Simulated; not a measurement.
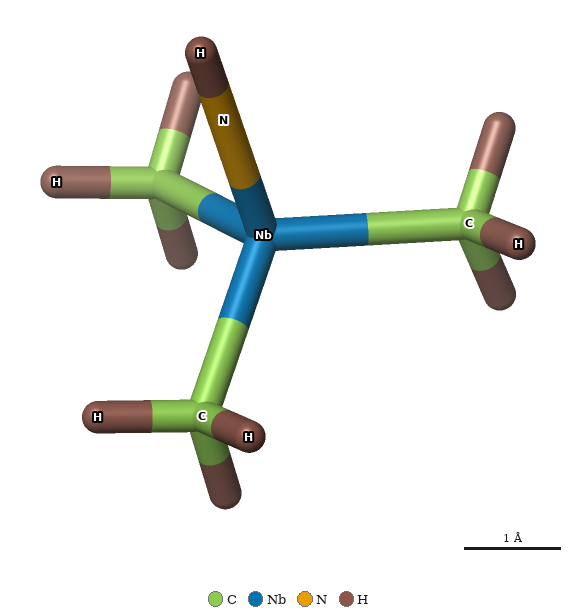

The starting structure (stick view, seen at a tilt). Sticks mark near contacts. Bond lengths as drawn: C–H 1.09 to 1.10 Å, C–Nb 2.16 Å, H–N 1.01 Å and N–Nb 1.74 Å.

## Molecular dynamics of C₃H₁₀NNb (part 1 of 2)

System: C₃H₁₀NNb.
Method: RKS BLYP-d3bjatm/def2-SVP.

The geometry comes from this level: PBE0-D4/def2-TZVP.

Log:
```
Functional definition: BLYP
  name "BLYP"
  cite "Becke, Phys. Rev. A 38, 3098 (1988) doi:10.1103/PhysRevA.38.3098"
  cite "Lee, Yang & Parr, Phys. Rev. B 37, 785 (1988) doi:10.1103/PhysRevB.37.785"
  parameter beta = 0.0042
  parameter a = 0.04918
  parameter b = 0.132
  parameter c = 0.2533
  parameter d = 0.349
  exchange = b88_x(beta = beta)
  correlation = lyp_c(a = a, b = b, c = c, d = d)
1503 factors; their error is unknown
mean field evaluation 1: about -6274.0810 eV, gradient 1.2e2 eV
mean field evaluation 2: about -6075.8139 eV, gradient 2.7e2 eV
mean field evaluation 4: about -6305.7514 eV, gradient 3.3e1 eV
mean field evaluation 8: about -6308.1157 eV, gradient 1.3e0 eV
mean field evaluation 16: about -6308.0570 eV, gradient 3.2e-3 eV
mean field -6308.05700649 eV, -231.8168192339 hartree, gradient 3.9e-5 eV, S^2 0.000000; 0 other end points of the search recorded, 0 dependent functions left out
the calculation of the forces begins
reference -6308.05749796 eV, -231.8168372949 hartree; 24, 24 occupied and 113, 113 virtual orbitals, 1503 factors
md step     0: t =     0.00 fs  T =   500.0 K  F+E_penalty+E_count = -6308.77631623 eV  E_kin = 0.840190 eV  conserved = -6307.93612623 eV  (32 SCF iters)
these checks for a lower state are left out or cut short: starts, cluster_reference, orbital_swaps, neighbouring_geometries, increment
1503 factors; their error is unknown
mean field -6308.03736955 eV, -231.8160975898 hartree, gradient 1.1e-5 eV, S^2 0.000000; 0 other end points of the search recorded, 0 dependent functions left out
[... from here on the field's lines of each further geometry are left out, up to the last ...]
md step     1: t =     1.00 fs  T =   489.9 K  F+E_penalty+E_count = -6308.75862512 eV  E_kin = 0.823222 eV  conserved = -6307.93540401 eV  (34 SCF iters, 3 dispersion substeps)
md step     2: t =     2.00 fs  T =   446.8 K  F+E_penalty+E_count = -6308.68349276 eV  E_kin = 0.750797 eV  conserved = -6307.93270064 eV  (35 SCF iters, 3 dispersion substeps)
md step     3: t =     3.00 fs  T =   393.5 K  F+E_penalty+E_count = -6308.59153555 eV  E_kin = 0.661225 eV  conserved = -6307.93033554 eV  (35 SCF iters, 3 dispersion substeps)
md step     4: t =     4.00 fs  T =   352.6 K  F+E_penalty+E_count = -6308.52130276 eV  E_kin = 0.592496 eV  conserved = -6307.92887506 eV  (35 SCF iters, 3 dispersion substeps)
md step     5: t =     5.00 fs  T =   336.8 K  F+E_penalty+E_count = -6308.49533078 eV  E_kin = 0.565994 eV  conserved = -6307.92947856 eV  (35 SCF iters, 3 dispersion substeps)
md step     6: t =     6.00 fs  T =   339.8 K  F+E_penalty+E_count = -6308.50327673 eV  E_kin = 0.571011 eV  conserved = -6307.93251664 eV  (35 SCF iters, 3 dispersion substeps)
md step     7: t =     7.00 fs  T =   337.1 K  F+E_penalty+E_count = -6308.50086923 eV  E_kin = 0.566432 eV  conserved = -6307.93483438 eV  (35 SCF iters, 3 dispersion substeps)
md step     8: t =     8.00 fs  T =   313.6 K  F+E_penalty+E_count = -6308.45865678 eV  E_kin = 0.526977 eV  conserved = -6307.93225286 eV  (35 SCF iters, 3 dispersion substeps)
md step     9: t =     9.00 fs  T =   291.0 K  F+E_penalty+E_count = -6308.41624520 eV  E_kin = 0.489003 eV  conserved = -6307.92801757 eV  (35 SCF iters, 3 dispersion substeps)
md step    10: t =    10.00 fs  T =   299.9 K  F+E_penalty+E_count = -6308.43237273 eV  E_kin = 0.503934 eV  conserved = -6307.92945248 eV  (35 SCF iters, 3 dispersion substeps)
md step    11: t =    11.00 fs  T =   330.3 K  F+E_penalty+E_count = -6308.48764803 eV  E_kin = 0.555081 eV  conserved = -6307.93387739 eV  (35 SCF iters, 3 dispersion substeps)
md step    12: t =    12.00 fs  T =   347.4 K  F+E_penalty+E_count = -6308.51717344 eV  E_kin = 0.583760 eV  conserved = -6307.93508182 eV  (35 SCF iters, 3 dispersion substeps)
md step    13: t =    13.00 fs  T =   337.1 K  F+E_penalty+E_count = -6308.49772820 eV  E_kin = 0.566442 eV  conserved = -6307.93335332 eV  (35 SCF iters, 3 dispersion substeps)
md step    14: t =    14.00 fs  T =   311.4 K  F+E_penalty+E_count = -6308.45210281 eV  E_kin = 0.523313 eV  conserved = -6307.93126994 eV  (35 SCF iters, 3 dispersion substeps)
md step    15: t =    15.00 fs  T =   288.9 K  F+E_penalty+E_count = -6308.41263264 eV  E_kin = 0.485543 eV  conserved = -6307.92999057 eV  (35 SCF iters, 3 dispersion substeps)
md step    16: t =    16.00 fs  T =   280.9 K  F+E_penalty+E_count = -6308.39910463 eV  E_kin = 0.472018 eV  conserved = -6307.93042817 eV  (35 SCF iters, 3 dispersion substeps)
md step    17: t =    17.00 fs  T =   283.0 K  F+E_penalty+E_count = -6308.40436138 eV  E_kin = 0.475502 eV  conserved = -6307.93267934 eV  (35 SCF iters, 3 dispersion substeps)
md step    18: t =    18.00 fs  T =   277.7 K  F+E_penalty+E_count = -6308.39644143 eV  E_kin = 0.466656 eV  conserved = -6307.93412249 eV  (36 SCF iters, 3 dispersion substeps)
md step    19: t =    19.00 fs  T =   256.8 K  F+E_penalty+E_count = -6308.35853231 eV  E_kin = 0.431572 eV  conserved = -6307.93183040 eV  (35 SCF iters, 3 dispersion substeps)
the calculation of the forces begins
reference -6307.60606209 eV, -231.8002473330 hartree; 24, 24 occupied and 113, 113 virtual orbitals, 1503 factors
1503 factors; their error is unknown
mean field evaluation 192: about -6051.5019 eV, gradient 2.7e2 eV
mean field -6307.60556550 eV, -231.8002290835 hartree, gradient 4.9e-5 eV, S^2 0.000000; 1 other end points of the search recorded, 0 dependent functions left out
the calculation of the forces begins
reference -6307.60606209 eV, -231.8002473329 hartree; 24, 24 occupied and 113, 113 virtual orbitals, 1503 factors
md step    20: t =    20.00 fs  T =   239.7 K  F+E_penalty+E_count = -6308.32607525 eV  E_kin = 0.402710 eV  conserved = -6307.92877307 eV  (36 SCF iters, 3 dispersion substeps)
```

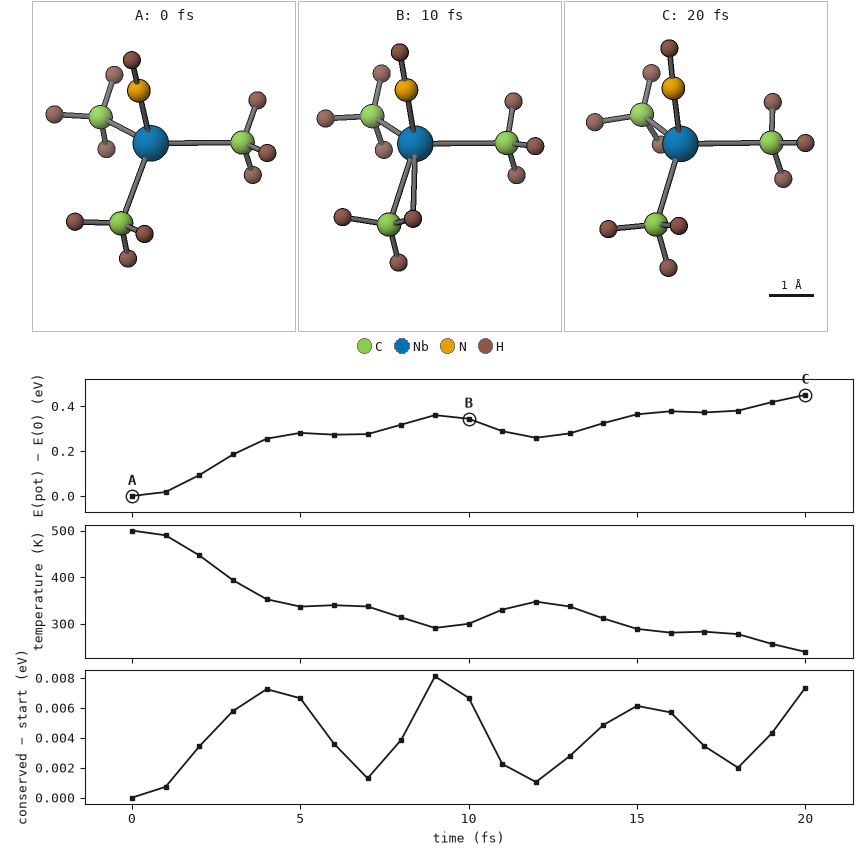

Frames of the molecular dynamics (ball-and-stick, seen at a tilt) above the curves, on which the letters mark them. The trajectory kept here has 21 frames over 20 fs. The temperature starts at 500 K, ranges from 240 to 500 K and averages 296 K over the second half. The potential energy ends 0.450 eV above its first value. The conserved quantity stays within 0.0081 eV. After an unweighted best fit of the last frame on the first, the root-mean-square displacement is 0.26 Å, and H8 has moved furthest (0.48 Å).

```
Total energy: -6308.32657185 eV, -231.8267255780 hartree
Atom 0 at    -1.928621     0.547726     0.419063 Å, force    -0.192001    -1.804623    -0.349842 eV/Å
Atom 1 at     0.099483     0.126325    -0.196164 Å, force    -0.778040     2.163032    -0.934301 eV/Å
Atom 2 at     1.223619     0.685916     1.538465 Å, force    -0.142209    -1.617767     0.039526 eV/Å
Atom 3 at     0.264095    -1.832470    -0.960430 Å, force     0.866851    -1.770662    -0.959516 eV/Å
Atom 4 at     0.395811     1.321602    -1.549302 Å, force    -0.178464    -1.809485     1.799226 eV/Å
Atom 5 at    -2.755275     0.656362    -0.283481 Å, force    -0.243381     0.200831    -0.623352 eV/Å
Atom 6 at    -2.295942    -0.206973     1.162649 Å, force     0.333261     0.187954     0.086088 eV/Å
Atom 7 at    -1.755624     1.491799     0.885326 Å, force     0.102026     1.455569     0.890108 eV/Å
Atom 8 at     1.203023     1.683339     1.898373 Å, force     0.155982     1.782311     0.241805 eV/Å
Atom 9 at     0.726544     0.109145     2.361997 Å, force     0.052980    -0.266090    -0.123497 eV/Å
Atom 10 at     2.258256     0.320262     1.452166 Å, force     0.418663    -0.022471     0.081273 eV/Å
Atom 11 at    -0.165989    -2.757643    -0.499404 Å, force     0.125688     0.385285     0.642516 eV/Å
Atom 12 at     1.309756    -2.144766    -1.295647 Å, force    -0.615221     0.336097     0.176474 eV/Å
Atom 13 at    -0.327643    -1.800696    -1.894193 Å, force    -0.028793     0.272162    -0.488443 eV/Å
Atom 14 at     0.622452     2.200321    -1.993431 Å, force     0.122659     0.507856    -0.478065 eV/Å
Dipole moment:     0.014012    -0.046629     0.208606 e Å
```

Trajectory as extended XYZ (Å, eV, eV/Å), 21 frames, from step=0 to step=20:
```
15
Properties=species:S:1:pos:R:3:forces:R:3 step=0 time_fs=0.0 energy=-6308.77632 temperature=500.0
C    -2.0054    0.5571    0.3153    0.1931  -0.0343  -0.0497
Nb    0.0546    0.1489   -0.1721   -0.2781  -0.7524   0.8610
C     1.4059    0.5900    1.4487   -0.1224  -0.0359  -0.1537
C     0.3489   -1.8203   -0.9986   -0.0262   0.1875   0.0724
N     0.4666    1.2601   -1.4445    0.1719   0.4609  -0.5284
H    -2.6650    0.3936   -0.5433   -0.3272  -0.0765  -0.4259
H    -2.3215   -0.1155    1.1256   -0.1269  -0.3290   0.3844
H    -2.1485    1.5895    0.6504   -0.0735   0.5137   0.1631
H     1.2920    1.6196    1.8036   -0.0524   0.5094   0.1735
H     1.1932   -0.0890    2.2870   -0.1192  -0.3314   0.3822
H     2.4521    0.4553    1.1549    0.5172  -0.0621  -0.1452
H     0.0939   -2.5704   -0.2362   -0.1266  -0.3368   0.3776
H     1.3884   -1.9806   -1.3033    0.5137  -0.0787  -0.1552
H    -0.2831   -1.9934   -1.8756   -0.3107  -0.0866  -0.4384
H     0.7060    1.9044   -2.1827    0.1674   0.4523  -0.5177
15
Properties=species:S:1:pos:R:3:forces:R:3 step=1 time_fs=1.0 energy=-6308.75863 temperature=489.9
C    -2.0004    0.5521    0.3196   -0.0221   0.9580  -0.0308
Nb    0.0576    0.1478   -0.1741   -0.4179  -0.7865   1.0217
C     1.3924    0.5931    1.4516    0.1579   0.6994   0.0461
C     0.3439   -1.8241   -0.9935   -0.5090   0.4551  -0.1500
N     0.4604    1.2592   -1.4456    0.1991   0.4422  -0.5376
H    -2.6680    0.4161   -0.5501   -0.1731  -0.0686  -0.0914
H    -2.3077   -0.1100    1.1389   -0.2146  -0.3998   0.3611
H    -2.1286    1.6148    0.6763    0.0512  -0.4252  -0.1707
H     1.2935    1.6567    1.8034   -0.0047  -0.4116  -0.0417
H     1.1669   -0.0978    2.2812   -0.0985  -0.1741   0.3572
H     2.4483    0.4490    1.1616    0.2347  -0.0387  -0.0521
H     0.0844   -2.5702   -0.2330   -0.1769  -0.4293   0.3030
H     1.3763   -1.9543   -1.2940    0.8815  -0.2113  -0.2755
H    -0.2910   -1.9365   -1.8919   -0.1115  -0.1799  -0.0891
H     0.7048    1.9229   -2.1594    0.2039   0.5704  -0.6500
15
Properties=species:S:1:pos:R:3:forces:R:3 step=2 time_fs=2.0 energy=-6308.68349 temperature=446.8
C    -1.9955    0.5478    0.3240   -0.2651   1.5588   0.0061
Nb    0.0606    0.1467   -0.1760   -0.5496  -0.8086   1.1614
C     1.3789    0.5968    1.4546    0.4913   1.1195   0.2477
C     0.3384   -1.8274   -0.9886   -0.7707   0.5762  -0.4367
N     0.4543    1.2586   -1.4471    0.3201   0.6861  -0.8226
H    -2.6727    0.4378   -0.5579    0.0196  -0.0706   0.2834
H    -2.2960   -0.1082    1.1558   -0.2448  -0.3454   0.1961
H    -2.1082    1.6360    0.7005    0.1135  -1.0867  -0.4225
H     1.2949    1.6899    1.8028    0.0052  -1.1024  -0.1742
H     1.1395   -0.1082    2.2788   -0.0420   0.0574   0.2300
H     2.4468    0.4423    1.1679   -0.1025  -0.0022   0.0558
H     0.0731   -2.5741   -0.2269   -0.1747  -0.3971   0.1164
H     1.3726   -1.9301   -1.2875    0.9213  -0.2939  -0.2968
H    -0.3000   -1.8812   -1.9092    0.1412  -0.2984   0.3384
H     0.7056    1.9468   -2.1424    0.1373   0.4073  -0.4824
15
Properties=species:S:1:pos:R:3:forces:R:3 step=3 time_fs=3.0 energy=-6308.59154 temperature=393.5
C    -1.9908    0.5448    0.3283   -0.4632   1.7578   0.1018
Nb    0.0635    0.1455   -0.1778   -0.6657  -0.8124   1.2691
C     1.3659    0.6014    1.4578    0.7800   1.2049   0.4089
C     0.3323   -1.8303   -0.9840   -0.6775   0.5989  -0.6877
N     0.4485    1.2584   -1.4491    0.4973   1.0995  -1.2416
H    -2.6772    0.4590   -0.5629    0.1775  -0.0938   0.5896
H    -2.2866   -0.1098    1.1745   -0.2262  -0.2032  -0.0716
H    -2.0867    1.6469    0.7207    0.1248  -1.4096  -0.5624
H     1.2964    1.7126    1.8005   -0.0173  -1.4689  -0.2099
H     1.1118   -0.1180    2.2786    0.0321   0.3066   0.0600
H     2.4443    0.4355    1.1747   -0.3870   0.0300   0.1446
H     0.0601   -2.5818   -0.2198   -0.1275  -0.2683  -0.1407
H     1.3778   -1.9087   -1.2837    0.6044  -0.3413  -0.2109
H    -0.3076   -1.8288   -1.9232    0.3476  -0.4461   0.6954
H     0.7077    1.9746   -2.1300    0.0008   0.0458  -0.1445
15
Properties=species:S:1:pos:R:3:forces:R:3 step=4 time_fs=4.0 energy=-6308.52130 temperature=352.6
C    -1.9864    0.5432    0.3327   -0.5629   1.6333   0.2420
Nb    0.0663    0.1442   -0.1794   -0.7582  -0.7829   1.3290
C     1.3535    0.6070    1.4613    0.9619   1.0150   0.4941
C     0.3257   -1.8328   -0.9799   -0.3078   0.5801  -0.8329
N     0.4430    1.2590   -1.4520    0.6584   1.4863  -1.5858
H    -2.6799    0.4792   -0.5623    0.2546  -0.1345   0.7587
H    -2.2793   -0.1133    1.1925   -0.1830  -0.0378  -0.3613
H    -2.0640    1.6443    0.7355    0.1034  -1.4105  -0.5877
H     1.2977    1.7212    1.7963   -0.0607  -1.5008  -0.1577
H     1.0844   -0.1250    2.2790    0.1015   0.5152  -0.0903
H     2.4381    0.4291    1.1829   -0.5486   0.0452   0.1939
H     0.0459   -2.5921   -0.2139   -0.0576  -0.0990  -0.4023
H     1.3887   -1.8906   -1.2820    0.0859  -0.3772  -0.0644
H    -0.3118   -1.7807   -1.9305    0.4518  -0.5998   0.8927
H     0.7097    2.0028   -2.1190   -0.1386  -0.3325   0.1718
15
Properties=species:S:1:pos:R:3:forces:R:3 step=5 time_fs=5.0 energy=-6308.49533 temperature=336.8
C    -1.9825    0.5429    0.3373   -0.5357   1.2404   0.3707
Nb    0.0691    0.1428   -0.1809   -0.8226  -0.7040   1.3276
C     1.3418    0.6133    1.4652    1.0132   0.5911   0.4716
C     0.3188   -1.8347   -0.9766    0.1713   0.5574  -0.8355
N     0.4379    1.2607   -1.4559    0.7457   1.6810  -1.7138
H    -2.6803    0.4981   -0.5544    0.2312  -0.1826   0.7628
H    -2.2738   -0.1172    1.2071   -0.1392   0.0930  -0.5934
H    -2.0403    1.6281    0.7446    0.0648  -1.0978  -0.4932
H     1.2984    1.7155    1.7905   -0.1150  -1.1921  -0.0238
H     1.0580   -0.1270    2.2785    0.1475   0.6415  -0.1767
H     2.4266    0.4231    1.1929   -0.5563   0.0360   0.1964
H     0.0312   -2.6033   -0.2120    0.0105   0.0543  -0.6066
H     1.4004   -1.8760   -1.2809   -0.4236  -0.4134   0.0802
H    -0.3118   -1.7383   -1.9293    0.4346  -0.7300   0.8950
H     0.7105    2.0278   -2.1063   -0.2266  -0.5749   0.3387
15
Properties=species:S:1:pos:R:3:forces:R:3 step=6 time_fs=6.0 energy=-6308.50328 temperature=339.8
C    -1.9790    0.5437    0.3422   -0.3804   0.5982   0.4239
Nb    0.0718    0.1413   -0.1823   -0.8598  -0.5643   1.2592
C     1.3310    0.6202    1.4695    0.9362  -0.0480   0.3197
C     0.3120   -1.8362   -0.9738    0.6338   0.5432  -0.6873
N     0.4334    1.2635   -1.4611    0.7330   1.5993  -1.5788
H    -2.6784    0.5153   -0.5392    0.1060  -0.2262   0.6036
H    -2.2696   -0.1202    1.2160   -0.1109   0.1539  -0.7147
H    -2.0161    1.6015    0.7491    0.0247  -0.4687  -0.2691
H     1.2981    1.6983    1.7845   -0.1706  -0.5396   0.1875
H     1.0329   -0.1229    2.2763    0.1579   0.6630  -0.1765
H     2.4098    0.4174    1.2048   -0.4093  -0.0002   0.1552
H     0.0166   -2.6140   -0.2158    0.0575   0.1502  -0.7132
H     1.4081   -1.8655   -1.2791   -0.7778  -0.4482   0.1795
H    -0.3076   -1.7029   -1.9195    0.2964  -0.8105   0.6968
H     0.7091    2.0474   -2.0904   -0.2367  -0.6022   0.3142
15
Properties=species:S:1:pos:R:3:forces:R:3 step=7 time_fs=7.0 energy=-6308.50087 temperature=337.1
C    -1.9759    0.5449    0.3474   -0.1272  -0.2337   0.3596
Nb    0.0744    0.1398   -0.1835   -0.8764  -0.3627   1.1285
C     1.3209    0.6270    1.4741    0.7548  -0.8231   0.0471
C     0.3058   -1.8373   -0.9717    1.0137   0.5361  -0.4052
N     0.4293    1.2674   -1.4673    0.6215   1.2316  -1.2052
H    -2.6755    0.5303   -0.5183   -0.1029  -0.2531   0.3129
H    -2.2665   -0.1217    1.2181   -0.1067   0.1313  -0.7002
H    -1.9915    1.5703    0.7510    0.0015   0.4168   0.0701
H     1.2961    1.6760    1.7803   -0.2161   0.3775   0.4512
H     1.0094   -0.1124    2.2725    0.1265   0.5739  -0.0837
H     2.3891    0.4117    1.2182   -0.1348  -0.0594   0.0822
H     0.0025   -2.6233   -0.2264    0.0722   0.1654  -0.7049
H     1.4084   -1.8592   -1.2755   -0.9119  -0.4767   0.2143
H    -0.3005   -1.6753   -1.9030    0.0523  -0.8234   0.3175
H     0.7054    2.0611   -2.0714   -0.1665  -0.4002   0.1159
```

Cost: the run behind this (15 atoms in its input) took 39 s of wall time on 4 threads of AMD EPYC 7R43. Launch command: `dft run in.yaml --threads 4 --pin off --events-out ev --progress --plain --max-ram 11315MiB`. The host was shared, so the time is rough. The program was a development build.
